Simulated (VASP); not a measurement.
## PbF2 (Fluorocronite): pressure against volume, fitted and tested on a withheld row

System: PbF2 (Fluorocronite), 1 Pb and 2 F in the cell, space group Fm-3m. From the study “PbF2 (Fluorocronite) with PBE: from relaxation to properties”.

Method: PBE; plane waves and PAW (Pb_d, F) (VASP 6.6.1). Settings shared by all rows: PAW datasets (Pb_d, F), PAW release PBE 64, 7×7×7 k-mesh, ENCUT 520 eV, ISMEAR 0, SIGMA 0.05 eV. Spin-orbit coupling is left out, and with elements this heavy it would split and shift bands near the edges, and it can change the kind of a small gap. No search among competing phases was made, and a listed structure need not be the one stable at ambient conditions. All values are for a static lattice at zero temperature.

Each row is one run; the cell is scaled evenly and the fractional positions agree within 0.0002.

Computed values, one withheld:

```csv
volume (Å³/atom),pressure (GPa)
16.86,4.916
17.219,3.111
17.578,1.496
17.937,0.059
18.295,?
18.654,-2.365
19.013,-3.377
```

What pressure should the row at volume = 18.295 Å³/atom hold? Fit a suitable law to the other rows.

**Law.** The bulk modulus is B = −dP/d ln V, and it changes with volume, so the pressure is fitted as a parabola in u = ln(V/17.937). In symbols, P = c0 + c1 u + c2 u², with pressure in GPa.

**Fit.** Least squares on 6 rows gives c0 = 0.053986, c1 = -68.313 and c2 = 163.385.

```csv
volume (Å³/atom),u,computed,fit,computed − fit
16.86,-0.061922,4.916,4.9105,0.0055
17.219,-0.040852,3.111,3.1174,-0.0064
17.578,-0.020217,1.496,1.5019,-0.0059
17.937,0,0.059,0.0540,0.0050
18.654,0.039195,-2.365,-2.3725,0.0075
19.013,0.058257,-3.377,-3.3712,-0.0058
```

At V = 17.937, where u = 0, the slope gives B = −dP/d ln V = 68.3 GPa. The fit crosses zero pressure at u = 7.9e-4, V = 17.95 Å³/atom.

**Prediction.** At volume = 18.295 Å³/atom, u = 0.019762, so the law predicts -1.2322 GPa. The computed value is -1.223 GPa, 0.0092 above the prediction (0.7 % of it). The row lies between fitted rows, so this is an interpolation. The miss is 1.5 times the rms residual of the fit, 0.0061.

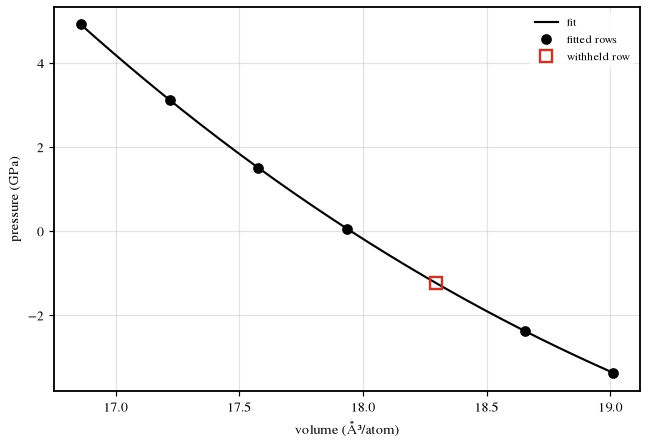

The rows, the fitted law and the withheld row.

Wall times in the study that this comes from, which may hold more runs than are used here (VASP, SCF, PBE, PbF2, 3 atoms, k-mesh 7×7×7, cutoff 520 eV): 6 runs, 17 to 26 s each, on 2 MPI ranks of AMD EPYC 7R43 (Zen 3), shared host.

[Lines on the potential files, build, host, timing and source positions are cut from VASP's logs without a mark.]

[Logs are printed without paths, hosts, clocks, repeated set-up lines and the standing remarks that a program may print on its own settings, such as how far it seeks lower states.]

[Hosts, paths, dates, database ids (printed as entryN), source tags and the programs' standing remarks are cut or masked in the printed files.]

[A measured line is paired with the nearest computed mode of its activity, which favours agreement.]

[In band tables of VASP the shares of atoms and orbitals are scaled to a sum of 1 inside the atoms' spheres.]
